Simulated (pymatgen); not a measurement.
# What a change of the lattice constants does to the lines of VSb₂

VSb₂ (space group I4/mcm, No. 140), with a = 6.554 Å and c = 5.637 Å. Kinematic patterns for Co Kα radiation (1.7903 Å), computed for this cell and for copies with all axes scaled by −2.0 % and +0.5 %.

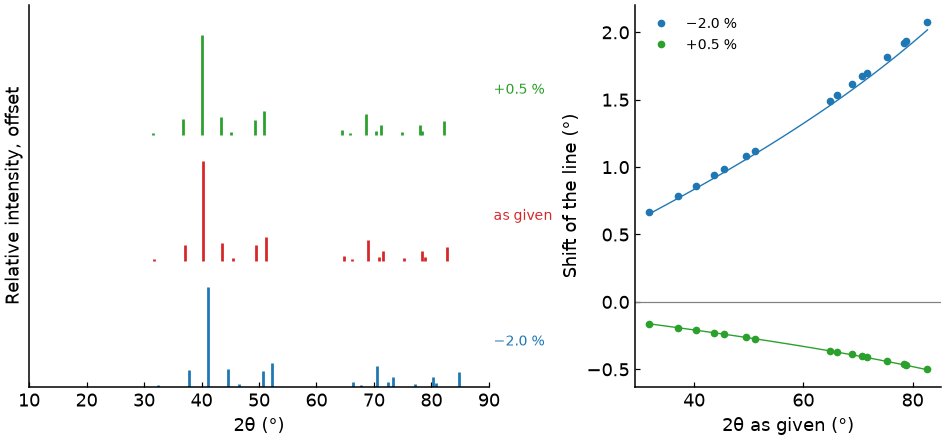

When every axis shrinks by 2.0 %, (200) at 31.70° moves by 0.66° and (332) at 82.72° by 2.08°. Differentiating Bragg's law gives Δ(2θ) = −2 tan θ · Δd/d (the curves on the right), so the same strain shifts lines at high angles most. That's why lattice constants are best taken from them.

What the underlying runs cost (pymatgen, X-ray powder pattern, VSb2): 3 runs, 1.3 s each, on 1 thread of Arm Neoverse V2, shared host.
